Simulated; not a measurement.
# Charge state −1 of Sc_Mg in MgF2 (P4_2/mnm)

Aim: the structure, spin and electronic states of Sc_Mg in MgF2 (P4_2/mnm) with charge −1. The model is a cell of 72 host atoms with 1 Mg taken out and 1 Sc put in.

Program: an electronic-structure code. Level of theory: plane-wave PAW DFT, PBEsol; relaxation and single points of a defect supercell at fixed charge in a uniform background. Results are calculated unless marked as measured.

**1. The structure**

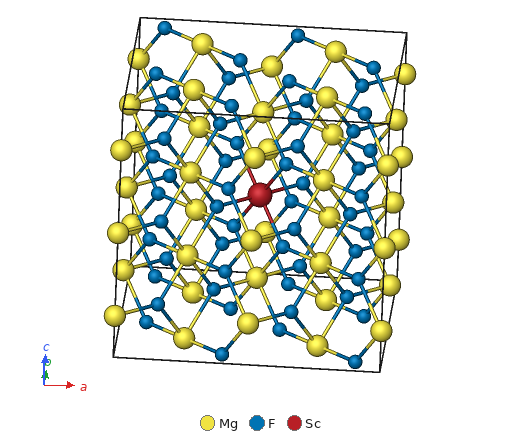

The cell as given, slightly off an axis (magnesium yellow, fluorine blue, scandium red). Some periodic images of atoms are drawn too.

The cell holds 72 atoms: 23 Mg, 48 F and 1 Sc. Cell: a = 9.279 Å, b = 9.279 Å, c = 9.191 Å, α = 90.0°, β = 90.0°, γ = 90.0°. It derives from MgF2 (space group P4_2/mnm). Nearest the centre at fractional (0.500, 0.500, 0.667): Sc68 at 0.00 Å, F15 at 1.99 Å, F71 at 1.99 Å, F28 at 2.00 Å, F54 at 2.00 Å, F34 at 2.00 Å, F48 at 2.00 Å, Mg62 at 3.06 Å. The cell carries charge −1.

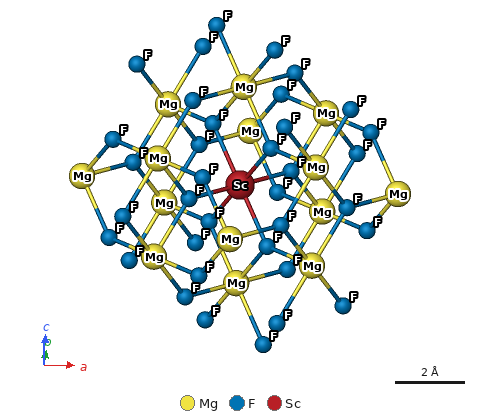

The atoms within 5 Å of the centre.

The host's dielectric constants go in as inputs: (2.03, 2.03, 2.06) for the electrons alone, (5.73, 5.73, 4.84) with the ions, from a response run on this crystal (DFPT, PBEsol) at that run's own cell.

The cell's shortest repeat is 9.2 Å.

**2. Relaxation, PBEsol**

Random displacements of about 0.05 Å break the site symmetry at the start, so that the relaxation can reach a distorted minimum if there is one. Forces are taken at one point at (¼, ¼, ¼). The cell holds 1 electron more than the neutral one, with a uniform background that keeps it neutral on the whole.

Contents of qm1.relax/input.yaml:

```yaml
crystal:
  lattice:
    - [9.27873723, 0.0, 0.0]
    - [0.0, 9.27873723, 0.0]
    - [0.0, 0.0, 9.19092355]
  atoms:
    - { symbol: Mg, position: [0.25, 0.25, 0.16666667] }
    - { symbol: Mg, position: [0.0, 0.0, 0.0] }
    - { symbol: F, position: [0.34826869, 0.34826869, 0.0] }
    - { symbol: F, position: [0.40173131, 0.09826869, 0.16666667] }
    - { symbol: F, position: [0.15173131, 0.15173131, 0.0] }
    - { symbol: F, position: [0.09826869, 0.40173131, 0.16666667] }
    - { symbol: Mg, position: [0.25, 0.25, 0.5] }
    - { symbol: Mg, position: [0.0, 0.0, 0.33333333] }
    - { symbol: F, position: [0.34826869, 0.34826869, 0.33333333] }
    - { symbol: F, position: [0.40173131, 0.09826869, 0.5] }
    - { symbol: F, position: [0.15173131, 0.15173131, 0.33333333] }
    - { symbol: F, position: [0.09826869, 0.40173131, 0.5] }
    - { symbol: Mg, position: [0.25, 0.25, 0.83333333] }
    - { symbol: Mg, position: [0.0, 0.0, 0.66666667] }
    - { symbol: F, position: [0.34826869, 0.34826869, 0.66666667] }
    - { symbol: F, position: [0.40173131, 0.09826869, 0.83333333] }
    - { symbol: F, position: [0.15173131, 0.15173131, 0.66666667] }
    - { symbol: F, position: [0.09826869, 0.40173131, 0.83333333] }
    - { symbol: Mg, position: [0.25, 0.75, 0.16666667] }
    - { symbol: Mg, position: [0.0, 0.5, 0.0] }
    - { symbol: F, position: [0.34826869, 0.84826869, 0.0] }
    - { symbol: F, position: [0.40173131, 0.59826869, 0.16666667] }
    - { symbol: F, position: [0.15173131, 0.65173131, 0.0] }
    - { symbol: F, position: [0.09826869, 0.90173131, 0.16666667] }
    - { symbol: Mg, position: [0.25, 0.75, 0.5] }
    - { symbol: Mg, position: [0.0, 0.5, 0.33333333] }
    - { symbol: F, position: [0.34826869, 0.84826869, 0.33333333] }
    - { symbol: F, position: [0.40173131, 0.59826869, 0.5] }
    - { symbol: F, position: [0.15173131, 0.65173131, 0.33333333] }
    - { symbol: F, position: [0.09826869, 0.90173131, 0.5] }
    - { symbol: Mg, position: [0.25, 0.75, 0.83333333] }
    - { symbol: Mg, position: [0.0, 0.5, 0.66666667] }
    - { symbol: F, position: [0.34826869, 0.84826869, 0.66666667] }
    - { symbol: F, position: [0.40173131, 0.59826869, 0.83333333] }
    - { symbol: F, position: [0.15173131, 0.65173131, 0.66666667] }
    - { symbol: F, position: [0.09826869, 0.90173131, 0.83333333] }
    - { symbol: Mg, position: [0.75, 0.25, 0.16666667] }
    - { symbol: Mg, position: [0.5, 0.0, 0.0] }
    - { symbol: F, position: [0.84826869, 0.34826869, 0.0] }
    - { symbol: F, position: [0.90173131, 0.09826869, 0.16666667] }
    - { symbol: F, position: [0.65173131, 0.15173131, 0.0] }
    - { symbol: F, position: [0.59826869, 0.40173131, 0.16666667] }
    - { symbol: Mg, position: [0.75, 0.25, 0.5] }
    - { symbol: Mg, position: [0.5, 0.0, 0.33333333] }
    - { symbol: F, position: [0.84826869, 0.34826869, 0.33333333] }
    - { symbol: F, position: [0.90173131, 0.09826869, 0.5] }
    - { symbol: F, position: [0.65173131, 0.15173131, 0.33333333] }
    - { symbol: F, position: [0.59826869, 0.40173131, 0.5] }
    - { symbol: Mg, position: [0.75, 0.25, 0.83333333] }
    - { symbol: Mg, position: [0.5, 0.0, 0.66666667] }
    - { symbol: F, position: [0.84826869, 0.34826869, 0.66666667] }
    - { symbol: F, position: [0.90173131, 0.09826869, 0.83333333] }
    - { symbol: F, position: [0.65173131, 0.15173131, 0.66666667] }
    - { symbol: F, position: [0.59826869, 0.40173131, 0.83333333] }
    - { symbol: Mg, position: [0.75, 0.75, 0.16666667] }
    - { symbol: Mg, position: [0.5, 0.5, 0.0] }
    - { symbol: F, position: [0.84826869, 0.84826869, 0.0] }
    - { symbol: F, position: [0.90173131, 0.59826869, 0.16666667] }
    - { symbol: F, position: [0.65173131, 0.65173131, 0.0] }
    - { symbol: F, position: [0.59826869, 0.90173131, 0.16666667] }
    - { symbol: Mg, position: [0.75, 0.75, 0.5] }
    - { symbol: Mg, position: [0.5, 0.5, 0.33333333] }
    - { symbol: F, position: [0.84826869, 0.84826869, 0.33333333] }
    - { symbol: F, position: [0.90173131, 0.59826869, 0.5] }
    - { symbol: F, position: [0.65173131, 0.65173131, 0.33333333] }
    - { symbol: F, position: [0.59826869, 0.90173131, 0.5] }
    - { symbol: Mg, position: [0.75, 0.75, 0.83333333] }
    - { symbol: Sc, position: [0.5, 0.5, 0.66666667] }
    - { symbol: F, position: [0.84826869, 0.84826869, 0.66666667] }
    - { symbol: F, position: [0.90173131, 0.59826869, 0.83333333] }
    - { symbol: F, position: [0.65173131, 0.65173131, 0.66666667] }
    - { symbol: F, position: [0.59826869, 0.90173131, 0.83333333] }
  host:
    repeats: [2, 2, 3]
    atoms:
      - { symbol: Mg, position: [0.5, 0.5, 0.5] }
      - { symbol: Mg, position: [0.0, 0.0, 0.0] }
      - { symbol: F, position: [0.69653738, 0.69653738, 0.0] }
      - { symbol: F, position: [0.80346262, 0.19653738, 0.5] }
      - { symbol: F, position: [0.30346262, 0.30346262, 0.0] }
      - { symbol: F, position: [0.19653738, 0.80346262, 0.5] }
total_charge: -1
basis:
  ecutwfc: 420
  xc_grid: 2
hamiltonian:
  xc: pbesol
  pseudopotentials: { kind: paw, paw: { folder: soft_1 }, xc_functional: pbe }
kpoints:
  mp_grid: { grid: [1, 1, 1], shift: [0.25, 0.25, 0.25] }
scf:
  occupations: { method: fixed }
  max_iter: 100
output:
  forces: true
  charged_corrections:
    epsilon: [2.03, 2.03, 2.06]
    static_epsilon: [5.73, 5.73, 4.84]
    defect_position: [0.5, 0.5, 0.666667]
relax:
  f_tol: 0.02
  max_steps: 80
  random_displacement: { amplitude: 0.05, seed: 2061 }
checkpoint:
  write: "../qm1.relax.run"
  compress: false
  write_wavefunctions: true
  write_every: 100000
```

Started as:

```sh
> dft run input.yaml --threads 4 --pin off --max-ram 15073MiB --backend cpu --events-out ev --progress --plain --runs-dir out
```

Numbers of over 12 decimals in the logs are rounded to 6 here.

Output:

```text
[... repeated set-up lines and file paths are left out, and long positions are rounded to six places ...]
Engine: dft, aarch64-unknown-linux-gnu
Pseudopotentials: kind: paw
Pseudopotential: Mg, paw, valence charge 10, recommended cutoff 420 eV (normal), soft_1/Mg.paw
Pseudopotential: F, paw, valence charge 7, recommended cutoff 420 eV (normal), soft_1/F.paw
Pseudopotential: Sc, paw, valence charge 11, recommended cutoff 420 eV (normal), soft_1/Sc.paw
Functional definition: PBEsol
  exchange = pbesol_x
  correlation = pbesol_c
Crystal: 72 atoms, lattice volume = 791.292 Å³
Basis set: ecut = 420 eV, 15483 PW (Γ), exchange–correlation on 128×128×128 points (8 copies of the dense FFT grid, shifted against one another)
Bands: 361, of which v1, the nominal top of the filled ones, is band 289 counted from 1 (288 counted from 0)
Symmetry: 1 space group operations
k-points: 1
Non-local potential: Mg, projectors of the file, l = 0: 3, l = 1: 2, l = 2: 1
Non-local potential: F, projectors of the file, l = 0: 2, l = 1: 2, l = 2: 1
Non-local potential: Sc, projectors of the file, l = 0: 3, l = 1: 2, l = 2: 3, l = 3: 1
PAW form: soft (Blöchl's): semilocal exchange-correlation on the pseudo side does not see the compensation charge
PAW frozen core: Mg, regenerated for the run's functional, and the local potential with it (the file was generated under x = pbe(κ = 0.804, μ = 0.219515), c = pbe(β = 0.066725))
PAW frozen core: F, regenerated for the run's functional, and the local potential with it (the file was generated under x = pbe(κ = 0.804, μ = 0.219515), c = pbe(β = 0.066725))
PAW frozen core: Sc, regenerated for the run's functional, and the local potential with it (the file was generated under x = pbe(κ = 0.804, μ = 0.219515), c = pbe(β = 0.066725))
PAW one-centre angular grid: Mg, 110 points (default); XC on 64 Gauss nodes
PAW one-centre angular grid: F, 110 points (default); XC on 64 Gauss nodes
PAW one-centre angular grid: Sc, 590 points (default); XC on 64 Gauss nodes
Initial density: superposition of atomic densities (chi_scale 0.1, normalization cell, long waves kept (reshape's long-wave potential 0.13 eV rms))
Initial wavefunctions: pseudopotential atomic-orbital guess
Functional: x = pbesol(κ = 0.804, μ = 0.123457), c = pbesol(β = 0.046)
SCF iter   1: F=—  HF=-84650.873113 eV  |F-HF|=—  |Δ(HF+E_count)|=         —  Δρ=1.32e-1  dr2=1.24e2  ethr=3.10e-3  ⟨swp⟩=4.0  Hψ=1065  notcnv=0  defer=70
preconditioner: auto → Resta (q_TF=auto, 2.589 Å⁻¹)  ε∞=3.1  [insulator: Δε(μ)=0.192 eV  Ē_g=17.775 eV  n_scr=250 (ndim 8)  ℏωp=25.9 eV  f_vac=0.003  ε∞_Penn≈3.1]
SCF iter   2: F=—  HF=-84624.604276 eV  |F-HF|=—  |Δ(HF+E_count)|=    2.63e1  Δρ=5.59e-2  dr2=2.47e1  ethr=3.10e-3  ⟨swp⟩=3.0  Hψ=808  notcnv=0  defer=69
SCF iter   3: F=—  HF=-84619.378738 eV  |F-HF|=—  |Δ(HF+E_count)|=    5.23e0  Δρ=2.88e-2  dr2=8.03e0  ethr=3.10e-3  ⟨swp⟩=2.0  Hψ=661  notcnv=0  defer=66
SCF iter   4: F=—  HF=-84622.040618 eV  |F-HF|=—  |Δ(HF+E_count)|=    2.66e0  Δρ=4.25e-2  dr2=2.69e1  ethr=1.39e-3  ⟨swp⟩=3.0  Hψ=660  notcnv=0  defer=70  recentre
SCF iter   5: F=—  HF=-84617.772221 eV  |F-HF|=—  |Δ(HF+E_count)|=    4.27e0  Δρ=1.25e-2  dr2=1.65e0  ethr=1.39e-3  ⟨swp⟩=3.0  Hψ=661  notcnv=0  defer=66
SCF iter   6: F=—  HF=-84617.829300 eV  |F-HF|=—  |Δ(HF+E_count)|=   5.71e-2  Δρ=2.73e-2  dr2=1.28e1  ethr=2.86e-4  ⟨swp⟩=3.0  Hψ=587  notcnv=0  defer=69  recentre
SCF iter   7: F=—  HF=-84617.505986 eV  |F-HF|=—  |Δ(HF+E_count)|=   3.23e-1  Δρ=7.06e-3  dr2=7.71e-1  ethr=2.86e-4  ⟨swp⟩=3.0  Hψ=391  notcnv=0  defer=70
SCF iter   8: F=—  HF=-84617.480823 eV  |F-HF|=—  |Δ(HF+E_count)|=   2.52e-2  Δρ=5.62e-3  dr2=4.97e-1  ethr=1.33e-4  ⟨swp⟩=2.0  Hψ=297  notcnv=0  defer=70
SCF iter   9: F=—  HF=-84617.457032 eV  |F-HF|=—  |Δ(HF+E_count)|=   2.38e-2  Δρ=1.88e-3  dr2=4.57e-2  ethr=8.60e-5  ⟨swp⟩=2.0  Hψ=297  notcnv=0  defer=67
SCF iter  10: F=—  HF=-84617.504725 eV  |F-HF|=—  |Δ(HF+E_count)|=   4.77e-2  Δρ=1.61e-2  dr2=4.15e0  ethr=7.91e-6  ⟨swp⟩=3.0  Hψ=566  notcnv=0  defer=70
SCF iter  11: F=—  HF=-84617.456776 eV  |F-HF|=—  |Δ(HF+E_count)|=   4.79e-2  Δρ=1.55e-3  dr2=1.17e-2  ethr=7.91e-6  ⟨swp⟩=3.0  Hψ=565  notcnv=0  defer=70
SCF iter  12: F=—  HF=-84617.459064 eV  |F-HF|=—  |Δ(HF+E_count)|=   2.29e-3  Δρ=2.48e-3  dr2=1.08e-1  ethr=2.02e-6  ⟨swp⟩=2.0  Hψ=441  notcnv=0  defer=70  recentre
SCF iter  13: F=—  HF=-84617.456241 eV  |F-HF|=—  |Δ(HF+E_count)|=   2.82e-3  Δρ=1.37e-3  dr2=2.55e-2  ethr=2.02e-6  ⟨swp⟩=2.0  Hψ=298  notcnv=0  defer=68
SCF iter  14: F=—  HF=-84617.455276 eV  |F-HF|=—  |Δ(HF+E_count)|=   9.65e-4  Δρ=5.87e-4  dr2=4.37e-3  ethr=2.02e-6  ⟨swp⟩=2.0  Hψ=297  notcnv=0  defer=67
SCF iter  15: F=—  HF=-84617.456768 eV  |F-HF|=—  |Δ(HF+E_count)|=   1.49e-3  Δρ=2.76e-4  dr2=6.84e-4  ethr=7.57e-7  ⟨swp⟩=2.0  Hψ=629  notcnv=0  defer=67
SCF iter  16: F=—  HF=-84617.456732 eV  |F-HF|=—  |Δ(HF+E_count)|=   3.59e-5  Δρ=4.45e-5  dr2=2.22e-5  ethr=1.18e-7  ⟨swp⟩=2.0  Hψ=561  notcnv=0  defer=67
SCF iter  17: F=-84617.456731 eV  HF=-84617.456731 eV  |F-HF|=8.70e-7  |Δ(HF+E_count)|=   7.71e-7  Δρ=1.28e-5  dr2=1.29e-6  ethr=1.73e-9  ⟨swp⟩=4.0  Hψ=923  notcnv=0
SCF 1 converged in 17 iterations: F = -84617.456731 eV  dr2 = 1.29e-6
  greatest PAW one-centre occupation: 1.000 electrons in one spin orbital (limit 2), on the Mg atom at site 13 (counted from 0), in its partial waves of l = 0
relax step   1: F+E_penalty+E_count = -84617.45673058 eV  Δ(F+E_penalty+E_count) = +0.000e0 eV  max|allowed force component| = 1.918e0 eV/Å  Δτ_max = 0.0000 Å  (17 SCF iters, dr2 threshold 1.00e-5 eV, accepted)
[... the SCF cycles and remarks between the steps are left out from here to the last step ...]
relax step   2: F+E_penalty+E_count = -84618.30231267 eV  Δ(F+E_penalty+E_count) = -8.456e-1 eV  max|allowed force component| = 1.083e0 eV/Å  Δτ_max = 0.0711 Å  (11 SCF iters, dr2 threshold 1.00e-4 eV, accepted)
relax step   3: F+E_penalty+E_count = -84618.88100265 eV  Δ(F+E_penalty+E_count) = -5.787e-1 eV  max|allowed force component| = 1.249e-1 eV/Å  Δτ_max = 0.1162 Å  (14 SCF iters, dr2 threshold 7.33e-5 eV, accepted)
relax step   4: F+E_penalty+E_count = -84618.89386902 eV  Δ(F+E_penalty+E_count) = -1.287e-2 eV  max|allowed force component| = 2.311e-2 eV/Å  Δτ_max = 0.0264 Å  (12 SCF iters, dr2 threshold 9.75e-7 eV, accepted)
SCF iter   1: F=—  HF=-84618.894763 eV  |F-HF|=—  |Δ(HF+E_count)|=         —  Δρ=1.60e-3  dr2=4.42e-2  ethr=1.35e-4  ⟨swp⟩=4.0  Hψ=496  notcnv=0  defer=70
SCF iter   2: F=—  HF=-84618.927140 eV  |F-HF|=—  |Δ(HF+E_count)|=   3.24e-2  Δρ=6.34e-3  dr2=7.44e-1  ethr=7.64e-6  ⟨swp⟩=3.0  Hψ=657  notcnv=0  defer=70
SCF iter   3: F=—  HF=-84618.893224 eV  |F-HF|=—  |Δ(HF+E_count)|=   3.39e-2  Δρ=3.40e-4  dr2=6.21e-4  ethr=7.64e-6  ⟨swp⟩=3.0  Hψ=566  notcnv=0  defer=70
SCF iter   4: F=—  HF=-84618.893319 eV  |F-HF|=—  |Δ(HF+E_count)|=   9.46e-5  Δρ=5.25e-4  dr2=4.77e-3  ethr=1.07e-7  ⟨swp⟩=2.0  Hψ=563  notcnv=0  defer=69
SCF iter   5: F=—  HF=-84618.893144 eV  |F-HF|=—  |Δ(HF+E_count)|=   1.75e-4  Δρ=3.17e-5  dr2=1.22e-5  ethr=1.07e-7  ⟨swp⟩=2.0  Hψ=563  notcnv=0  defer=67
SCF iter   6: F=—  HF=-84618.894970 eV  |F-HF|=—  |Δ(HF+E_count)|=   1.83e-3  Δρ=3.04e-5  dr2=1.35e-5  ethr=2.11e-9  ⟨swp⟩=2.0  Hψ=557  notcnv=0  defer=66
SCF iter   7: F=—  HF=-84618.894969 eV  |F-HF|=—  |Δ(HF+E_count)|=   5.85e-7  Δρ=3.76e-6  dr2=1.49e-7  ethr=2.11e-9  ⟨swp⟩=2.0  Hψ=296  notcnv=0  defer=66
SCF iter   8: F=-84618.894969 eV  HF=-84618.894969 eV  |F-HF|=1.28e-8  |Δ(HF+E_count)|=   2.53e-9  Δρ=1.46e-6  dr2=1.75e-8  ethr=1.73e-11  ⟨swp⟩=4.0  Hψ=940  notcnv=0
SCF 5 converged in 8 iterations: F = -84618.894969 eV  dr2 = 1.75e-8
relax step   5: F+E_penalty+E_count = -84618.89496914 eV  Δ(F+E_penalty+E_count) = -1.100e-3 eV  max|allowed force component| = 4.052e-3 eV/Å  Δτ_max = 0.0091 Å  (8 SCF iters, accepted)
NSCF: frozen V_eff on 1 k-points
the band table was solved once a step of the walk had ended and its energy, with any forces and stress, was formed, with the checks that follow a solve (1499 applications of the Hamiltonian). They found nothing against the state; [...]
SCF converged after 8 iterations
Free energy (F): -84618.894969 eV
Harris-Foulkes:  -84618.894969 eV  (|F-HF|=1.28e-8)
Internal energy: -84618.894969 eV  (E = F + TS)
E sigma→0 (E₀):  -84618.894969 eV
Fermi energy:    9.670193 eV
--- Per-component energies (eV) ---
  E_band       = -9669.820261
  E_kinetic    = 11405.012605
  E_local      = -65455.246729  (includes V_loc(G=0)·N_el)
  E_nonlocal   = 8839.192993
  E_hartree    = 22915.333322
  E_xc         = -4377.195776
  E_vxc        = -5649.451511  (∫ρ·V_xc dr)
  E_paw        = -17151.351773  (= ΣΔE_a)
  E_vpaw       = -4640.028133  (= ΣTr[D̂ρ^β])
  E_aug_tail   = 0.030104  (compensation charges beyond the density's cutoff)
  E_ewald      = -40798.189821
  E_core_change = 3.520106  (= ΣΔE_core)
  E_smearing   = -0.000000  (= −TS)
  E_closure    = -0.000000  (closes the sum)
  E_deformation_potential = -13.045186  (in the stress; not in F)
  Σ components = -84618.894969   (vs F -84618.894969, Δ=0.00e0)
--- Forces (eV/Å), atoms counted from 1 ---
  atom   1  Mg     0.00023762    -0.00023149    -0.00182903
  atom   2  Mg     0.00044171    -0.00092227    -0.00152037
  [... 12 atoms left out ...]
  atom  15  F     -0.00196931     0.00058471    -0.00043926
  [... 12 atoms left out ...]
  atom  28  F      0.00188887    -0.00311018     0.00165524
  [... 5 atoms left out ...]
  atom  34  F      0.00215671    -0.00320740    -0.00263575
  atom  35  F     -0.00145774    -0.00033467    -0.00111161
  [... 12 atoms left out ...]
  atom  48  F     -0.00391719     0.00405168    -0.00052893
  [... 5 atoms left out ...]
  atom  54  F     -0.00119987     0.00309731     0.00051093
  [... 1 atom left out ...]
  atom  56  Mg    -0.00091740    -0.00086087     0.00289903
  [... 5 atoms left out ...]
  atom  62  Mg     0.00055037     0.00079044    -0.00322091
  [... 5 atoms left out ...]
  atom  68  Sc     0.00019370     0.00011471     0.00184337
  [... 2 atoms left out ...]
  atom  71  F      0.00114807    -0.00002614    -0.00083833
  [... 1 atom left out ...]
  max |Σ_I F_I| component: 1.81e-6 eV/Å
--- Charged-cell corrections in eV (Makov–Payne, q = -1.000 e, ε = [5.730, 5.730, 4.840]) ---
  F (periodic)     = -84618.894969  (uncorrected; the corrections below are reported, never added to it)
  E_corr1          = +0.406973  (monopole, q²α_M/2ε̄L, of the cell on which ε is isotropic)
  F Makov-Payne    = -84618.487996  (F + E_corr1; no measured alignment; for a localised charge, not one spread in a band: unchecked)
  no potential alignment in this run, which stands beside a crystal: run the host's input off dft write-host-input, and read the two finished runs by dft place-levels (neither reads a slab, a wire or a sheet, whose cell leaves a vacuum)
--- Band table (eV) ---
  k-point 0: bands = ["-68.1595", "-68.1590", "-68.1565", "-68.1559", [... 353 left out ...] "17.8085", "17.8187", "17.8586", "17.8859"]
--- Relaxed structure (5 steps of the walk, 5 accepted, 0 SCFs on fresh bases) ---
  F+E_penalty+E_count = -84618.89496914 eV   max|allowed force component| = 4.052e-3 eV/Å
  atoms:
    - { symbol: Mg, position: [0.250085, 0.249659, 0.166581] }
    - { symbol: Mg, position: [0.000399, -2.562095955839351e-5, 0.000127] }
    [... 12 atoms left out ...]
    - { symbol: F, position: [0.344697, 0.343974, 0.666682] }
    [... 12 atoms left out ...]
    - { symbol: F, position: [0.402312, 0.598723, 0.483584] }
    [... 5 atoms left out ...]
    - { symbol: F, position: [0.401857, 0.598284, 0.849455] }
    - { symbol: F, position: [0.151119, 0.652321, 0.666550] }
    [... 12 atoms left out ...]
    - { symbol: F, position: [0.599040, 0.401700, 0.483680] }
    [... 5 atoms left out ...]
    - { symbol: F, position: [0.598484, 0.401203, 0.849344] }
    [... 1 atom left out ...]
    - { symbol: Mg, position: [0.500426, 0.499947, 0.007942] }
    [... 5 atoms left out ...]
    - { symbol: Mg, position: [0.500468, 0.499965, 0.325096] }
    [... 5 atoms left out ...]
    - { symbol: Sc, position: [0.500365, 0.500025, 0.666505] }
    [... 2 atoms left out ...]
    - { symbol: F, position: [0.656157, 0.655961, 0.666383] }
    [... 1 atom left out ...]
```

Elapsed: 96 s, on 4 threads of Arm Neoverse V1, shared host; peak memory 1.9 GiB; 6 min of CPU time.

[end of part 1 of 2]

[Logs are printed without paths, hosts, clocks, repeated set-up lines and the standing remarks that a program may print on its own settings, such as how far it seeks lower states.]

[Hosts, paths, dates, database ids (printed as entryN), source tags and the programs' standing remarks are cut or masked in the printed files.]

[A defect's name tells the site on which it was built; relaxed atoms can leave that site.]

[For some hosts the program warned that the k-mesh of the response run may be too coarse for force constants and the static dielectric constant; such warnings are not shown here.]
